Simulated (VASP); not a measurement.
## Geometry relaxation, with input and output: ScF3 (part 1 of 2)

The run: geometry relaxation of ScF3 (4 atoms in the cell). Method and program: Kohn-Sham DFT of a periodic cell, PBE, VASP PAW PBE potentials, recommended, no spin polarisation (VASP 6.6.1).

The structure derives from an entry of the Crystallography Open Database.

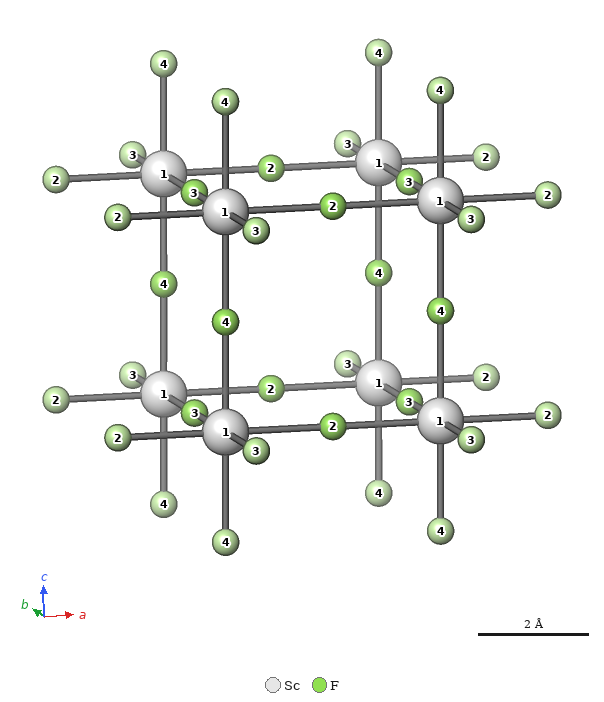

*The input geometry (ball-and-stick view of the cell of the calculation, seen slightly off an axis; neighbours outside the cell are drawn fainter; atoms are numbered from 1 in the order of the input).*

Near neighbours in the crystal (not all of them lie inside the picture): Sc has 6 F at 2.03 Å; F has 2 Sc at 2.03 Å.

INCAR
```
SYSTEM = ScF3
PREC = Accurate ; ENCUT = 520
EDIFF = 1E-7 ; ISMEAR = 0
SIGMA = 0.1 ; LREAL = .False.
LASPH = .True. ; NELM = 120
ALGO = Normal ; ISIF = 3
LWAVE = .False. ; LCHARG = .False.
GGA = PE ; IBRION = 2
NSW = 60 ; EDIFFG = -0.005
POTIM = 0.3
```

KPOINTS
```
Automatic mesh
0
Gamma
  7 7 7
  0 0 0
```

POSCAR
```
ScF3                                    
1.0
    2.8752140595      1.6600056127      2.3518222635
   -2.8752140595      1.6600056127      2.3518222635
    0.0000000000     -3.3200112253      2.3518222635
  Sc              F             
     1     3
Direct
     0.0000000000000000    0.0000000000000000    0.0000000000000000
     0.4999999999921597    0.0002961143470933    0.9997038856607472
     0.9997038856529069    0.5000000000078408    0.0002961143392532
     0.0002961143549337    0.9997038856450663    0.5000000000000000
```

Command:
```bash
cat potpaw_PBE.64/Sc_sv/POTCAR potpaw_PBE.64/F/POTCAR > POTCAR
mpirun -np 1 vasp_std > vasp.out
```

OSZICAR
```
N       E                     dE             d eps       ncg     rms          rms(c)
DAV:   1     0.458800274253E+03    0.45880E+03   -0.15737E+04  1760   0.162E+03
DAV:   2     0.182190966166E+02   -0.44058E+03   -0.42957E+03  2384   0.503E+02
DAV:   3    -0.308038580732E+02   -0.49023E+02   -0.48264E+02  2480   0.189E+02
DAV:   4    -0.323248539069E+02   -0.15210E+01   -0.15176E+01  2440   0.328E+01
DAV:   5    -0.323659442378E+02   -0.41090E-01   -0.41063E-01  2244   0.503E+00    0.155E+01
DAV:   6    -0.275769227452E+02    0.47890E+01   -0.19011E+01  2696   0.564E+01    0.645E+00
DAV:   7    -0.275839888644E+02   -0.70661E-02   -0.15807E+00  2416   0.102E+01    0.380E+00
DAV:   8    -0.275702409678E+02    0.13748E-01   -0.54791E-01  2188   0.642E+00    0.110E+00
DAV:   9    -0.275484661635E+02    0.21775E-01   -0.14063E-01  2672   0.353E+00    0.272E-01
DAV:  10    -0.275523814388E+02   -0.39153E-02   -0.31696E-02  2700   0.272E+00    0.430E-01
DAV:  11    -0.275491114928E+02    0.32699E-02   -0.20434E-02  2712   0.193E+00    0.113E-01
DAV:  12    -0.275489810615E+02    0.13043E-03   -0.86109E-04  2720   0.442E-01    0.158E-02
DAV:  13    -0.275489795527E+02    0.15088E-05   -0.74886E-05  2624   0.836E-02    0.102E-02
DAV:  14    -0.275489779627E+02    0.15900E-05   -0.84692E-06  2696   0.335E-02    0.475E-03
DAV:  15    -0.275489783204E+02   -0.35770E-06   -0.56002E-07  2532   0.121E-02    0.740E-04
DAV:  16    -0.275489782863E+02    0.34075E-07   -0.62426E-08  1280   0.363E-03
   1 F= -.27548978E+02 E0= -.27548978E+02  d E =-.275490E+02
       N       E                     dE             d eps       ncg     rms          rms(c)
DAV:   1    -0.275491316847E+02   -0.15336E-03   -0.37102E-03  2508   0.702E-01    0.992E-02
DAV:   2    -0.275490101274E+02    0.12156E-03   -0.54926E-04  2088   0.183E-01    0.295E-02
DAV:   3    -0.275489986006E+02    0.11527E-04   -0.25847E-05  2468   0.955E-02    0.106E-02
DAV:   4    -0.275489961994E+02    0.24012E-05   -0.53908E-06  2748   0.319E-02    0.473E-03
DAV:   5    -0.275489954804E+02    0.71901E-06   -0.50006E-07  2056   0.735E-03    0.105E-03
DAV:   6    -0.275489953374E+02    0.14296E-06   -0.28919E-08  1104   0.301E-03    0.471E-04
DAV:   7    -0.275489953019E+02    0.35537E-07   -0.27299E-08  1068   0.205E-03
   2 F= -.27548995E+02 E0= -.27548995E+02  d E =-.170156E-04
```

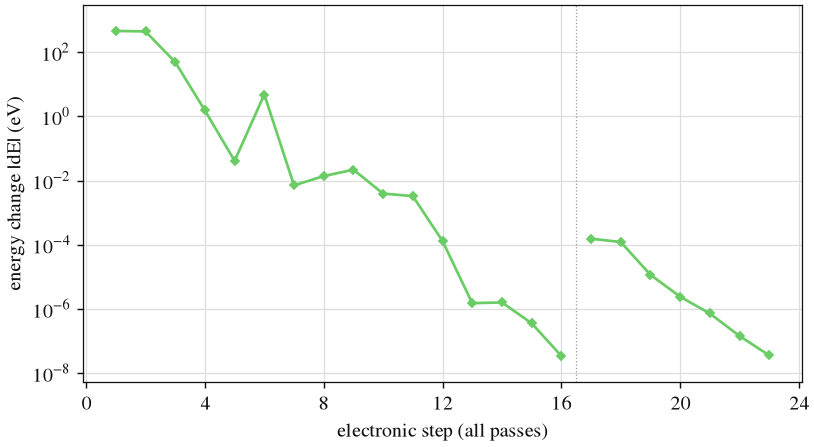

*Convergence of the self-consistent field: energy change |dE| against the electronic step. Each stretch between dotted lines is the SCF of one geometry step of a relaxation.*

The 2 ionic steps take 7 to 16 electronic steps each. The density is held fixed in the first few steps, and dE rises again when its update begins.

Parts of OUTCAR
```
SYSTEM = ScF3
   PREC = Accurate
   ENCUT = 520
   EDIFF = 1E-7
   ISMEAR = 0
   LREAL = .False.
   LASPH = .True.
   NELM = 120
   ISIF = 3
   GGA = PE
   IBRION = 2
   NSW = 60
   EDIFFG = -0.005
   POTIM = 0.3

 ion  position               nearest neighbor table
   1  0.000  0.000  0.000-   3 2.03   2 2.03   2 2.03   3 2.03   4 2.03   4 2.03
   2  0.500  0.000  1.000-   1 2.03   1 2.03
   3  1.000  0.500  0.000-   1 2.03   1 2.03
   4  0.000  1.000  0.500-   1 2.03   1 2.03

  LATTYP: Found a trigonal (rhomboedric) cell.
 ALAT       =     4.0686044882
 COS(alpha) =     0.0011979735

  Lattice vectors:

 A1 = (   2.8752140595,   1.6600056127,   2.3518222635)
 A2 = (  -2.8752140595,   1.6600056127,   2.3518222635)
 A3 = (   0.0000000000,  -3.3200112253,   2.3518222635)

Analysis of symmetry for initial positions (statically):
=====================================================================
 Subroutine PRICEL returns:
 Original cell was already a primitive cell.

 Routine SETGRP: Setting up the symmetry group for a
 trigonal (rhombohedral) supercell.

 Subroutine GETGRP returns: Found  6 space group operations
 (whereof  6 operations were pure point group operations)
 out of a pool of 12 trial point group operations.

The static configuration has the point symmetry D_3 .

Analysis of symmetry for dynamics (positions and initial velocities):
=====================================================================
 Subroutine PRICEL returns:
 Original cell was already a primitive cell.

 Routine SETGRP: Setting up the symmetry group for a
 trigonal (rhombohedral) supercell.

 Subroutine GETGRP returns: Found  6 space group operations
 (whereof  6 operations were pure point group operations)
 out of a pool of 12 trial point group operations.

The dynamic configuration has the point symmetry D_3 .

 Subroutine INISYM returns: Found  6 space group operations
 (whereof  6 operations are pure point group operations),
 and found     1 'primitive' translations

----------------------------------------------------------------------------------------

                                     Primitive cell

  volume of cell :      67.3497

  direct lattice vectors                    reciprocal lattice vectors
     2.875214060  1.660005613  2.351822263     0.173900096  0.100401267  0.141734067
    -2.875214060  1.660005613  2.351822263    -0.173900096  0.100401267  0.141734067
     0.000000000 -3.320011225  2.351822263     0.000000000 -0.200802534  0.141734067

  length of vectors
     4.068604488  4.068604488  4.068604490     0.245784872  0.245784872  0.245784872

  position of ions in fractional coordinates (direct lattice)
     0.000000000  0.000000000  0.000000000
     0.500000000  0.000296114  0.999703886
     0.999703886  0.500000000  0.000296114
     0.000296114  0.999703886  0.500000000

  ion indices of the primitive-cell ions
   primitive index   ion index
                 1           1
                 2           2
                 3           3
                 4           4

----------------------------------------------------------------------------------------

 KPOINTS: Automatic mesh

Automatic generation of k-mesh.
 Grid dimensions read from file:
 generate k-points for:    7    7    7

 Generating k-lattice:

  Cartesian coordinates                     Fractional coordinates (reciprocal lattice)
     0.024842871  0.014343038  0.020247724     0.142857143  0.000000000  0.000000000
    -0.024842871  0.014343038  0.020247724     0.000000000  0.142857143  0.000000000
     0.000000000 -0.028686076  0.020247724     0.000000000  0.000000000  0.142857143

  Length of vectors
     0.035112125  0.035112125  0.035112125

  Shift w.r.t. Gamma in fractional coordinates (k-lattice)
     0.000000000  0.000000000  0.000000000

 Subroutine IBZKPT returns following result:
 ===========================================

 Found     44 irreducible k-points:

 Following reciprocal coordinates:
            Coordinates               Weight
  0.000000  0.000000  0.000000      1.000000
  0.142857 -0.000000 -0.000000      6.000000
  0.285714 -0.000000 -0.000000      6.000000
  0.428571 -0.000000 -0.000000      6.000000
  0.142857  0.142857 -0.000000      6.000000
  0.285714  0.142857 -0.000000     12.000000
  0.428571  0.142857 -0.000000     12.000000
 -0.428571  0.142857  0.000000     12.000000
 -0.285714  0.142857  0.000000     12.000000
 -0.142857  0.142857  0.000000      6.000000
  0.285714  0.285714 -0.000000      6.000000
  0.428571  0.285714 -0.000000     12.000000
 -0.428571  0.285714  0.000000     12.000000
 -0.285714  0.285714  0.000000      6.000000
  0.428571  0.428571 -0.000000      6.000000
 -0.428571  0.428571  0.000000      6.000000
  0.142857  0.142857  0.142857      2.000000
  0.285714  0.142857  0.142857      6.000000
  0.428571  0.142857  0.142857      6.000000
 -0.428571  0.142857  0.142857      6.000000
 -0.285714  0.142857  0.142857      6.000000
 -0.142857  0.142857  0.142857      6.000000
  0.285714  0.285714  0.142857      6.000000
  0.428571  0.285714  0.142857     12.000000
 [... further k-points ...]
   k-points           NKPTS =     44   k-points in BZ     NKDIM =     44   number of bands    NBANDS=     20
   number of dos      NEDOS =    301   number of ions     NIONS =      4
   total plane-waves  NPLWV =  27000
   dimension x,y,z NGX =    30 NGY =   30 NGZ =   30
   dimension x,y,z NGXF=    60 NGYF=   60 NGZF=   60
   ions per type =               1   3
   NGX,Y,Z   is equivalent  to a cutoff of  12.26, 12.26, 12.26 a.u.
   NGXF,Y,Z  is equivalent  to a cutoff of  24.52, 24.52, 24.52 a.u.
 SYSTEM =  ScF3
   PREC   = accura    normal or accurate (medium, high low for compatibility)
   ISTART =      0    job   : 0-new  1-cont  2-samecut
   ICHARG =      2    charge: 1-file 2-atom 10-const
   ISPIN  =      1    spin polarized calculation?
   LNONCOLLINEAR =      F non collinear calculations
   LSORBIT =      F    spin-orbit coupling
   LASPH  =      T    aspherical Exc in radial PAW
   ENCUT  =  520.0 eV  38.22 Ry    6.18 a.u.   7.56  7.56  7.56*2*pi/ulx,y,z
   NELM   =    120;   NELMIN=  2; NELMDL= -5     # of ELM steps
   EDIFF  = 0.1E-06   stopping-criterion for ELM
   LREAL  =      F    real-space projection
   EDIFFG = -.5E-02   stopping-criterion for IOM
   NSW    =     60    number of steps for IOM
   IBRION =      2    ionic relax: 0-MD 1-quasi-New 2-CG
   NFREE  =      1    steps in history (QN), initial steepest desc. (CG)
   ISIF   =      3    stress and relaxation
   ISYM   =      2    0-nonsym 1-usesym 2-fastsym
   POTIM  = 0.3000    time-step for ionic-motion
   TEBEG  =    0.0;   TEEND  =   0.0 temperature during run
   PSTRESS=    0.0 pullay stress
   NELECT =      32.0000    total number of electrons
   NUPDOWN=      -1.0000    fix difference up-down
   EMIN   =  10.00;   EMAX   =-10.00  energy-range for DOS
   EFERMI =   0.00;   METHOD = LEGACY
   ISMEAR =     0;   SIGMA  =   0.10  broadening in eV -4-tet -1-fermi 0-gaus
   EFERMI_NEDOS =   21; number of points for ismear=-14 and -15
   IALGO  =     38    algorithm
   IMIX   =      4    mixing-type and parameters
     AMIX     =   0.40;   BMIX     =  1.00
     AMIX_MAG =   1.60;   BMIX_MAG =  1.00
  volume/ion in A,a.u.               =      16.84       113.62
  Fermi-wavevector in a.u.,A,eV,Ry     =   1.277457  2.414044 22.203302  1.631897
  Thomas-Fermi vector in A             =   2.410056
   LORBIT       =      0    0 simple, 1 ext, 2 COOP (PROOUT), +10 PAW based schemes
   GGA     = PE    functional components
   LHFCALC =     F    Hartree Fock is set to
   AEXX    =    0.0000 exact exchange contribution
   IVDW    =     0    specifies the selected vdW correction
   LEPSILON=     F    determine dielectric tensor
   LRPA    =     F    only Hartree local field effects (RPA)
 conjugate gradient relaxation of ions
 non-spin polarized calculation
 Gauss-broadening in eV      SIGMA  =   0.10
  energy-cutoff  :      520.00
  volume of cell :       67.35
 maximum number of plane-waves:      1839
 NGX is ok and might be reduce to    30
   NGX = 15   NGY = 15   NGZ = 15

--------------------------------------- Ionic step        1  -------------------------------------------

 number of electron      31.9999960 magnetization
```

Time and hardware: the PBE cell relaxation behind this (4 atoms in its input) took 36 s on one MPI rank of Intel Xeon 6975P-C (Granite Rapids). The host was shared with other jobs.
